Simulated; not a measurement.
# How the lattice of MgS takes up heat

Niningerite (MgS, space group Fm3̄m, No. 225), a = 5.230 Å. The phonons behind the curve were computed with PBE by linear response on a 4 × 4 × 4 mesh of wavevectors (a plane-wave cutoff of 420 eV and 8 × 8 × 8 k-points), at the computed lattice constants.

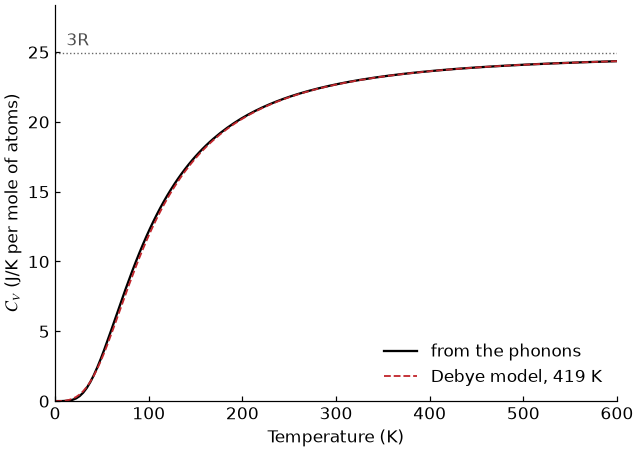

At 300 K the heat capacity is 22.7 J/K per mole of atoms, 91 % of the classical 3R = 24.9. Half of 3R is reached at 102 K and 90 % at 284 K. The highest phonon frequency is 389 cm⁻¹, which corresponds to 559 K: far below that temperature the stiffest modes are hardly excited. The dashed line is a Debye model with 419 K, taken from the second moment of the spectrum. It departs most near 75 K, where it is 0.4 J/K lower than the sum over the computed modes. All of this is harmonic, at constant volume.

Measured cost: 50 s on 4 threads of Arm Neoverse V1, shared host (DFPT phonons, PBE, MgS, 2 atoms, k-mesh 8×8×8, cutoff 420 eV, q-mesh 4×4×4).
